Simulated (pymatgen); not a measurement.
# Reading strain from powder lines: LiGaSi₂O₆

LiGaSi₂O₆, monoclinic, space group C2/c (No. 15), a = 9.601 Å, b = 8.839 Å, c = 5.103 Å and β = 110.7°. Kinematic patterns for Mo Kα radiation (0.7107 Å), computed for this cell and for copies with all axes scaled by −1.0 % and +0.5 %.

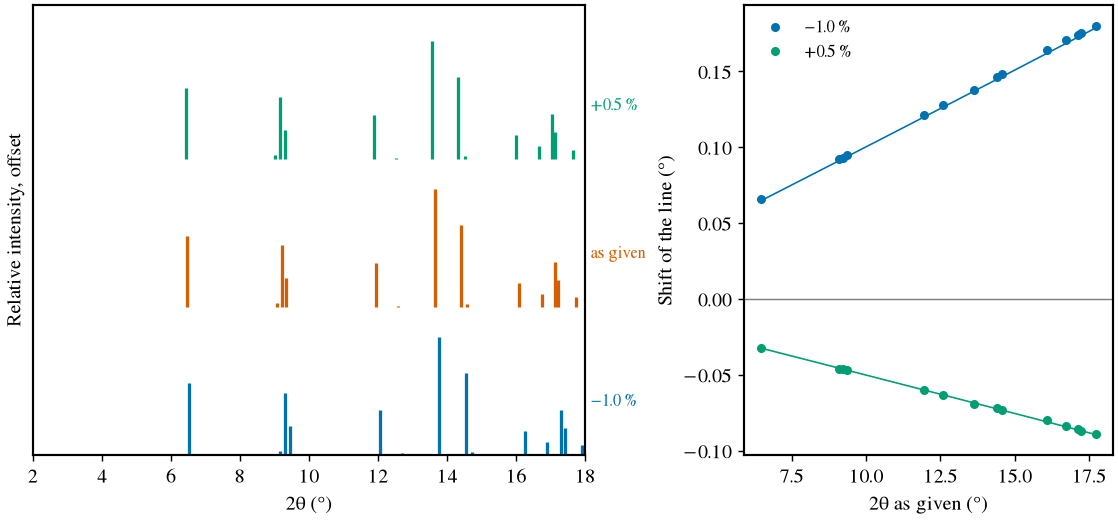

When every axis shrinks by 1.0 %, (110) at 6.47° moves by 0.07° and (131) at 17.73° by 0.18°. Differentiating Bragg's law gives Δ(2θ) = −2 tan θ · Δd/d (the curves on the right), so the same strain shifts lines at high angles most. That's why lattice constants are best taken from them.

Measured cost of the runs behind these results (pymatgen, X-ray powder pattern, LiGaSi2O6): 3 runs, 1.5 to 1.6 s each, on 1 thread of Arm Neoverse V1, shared host.
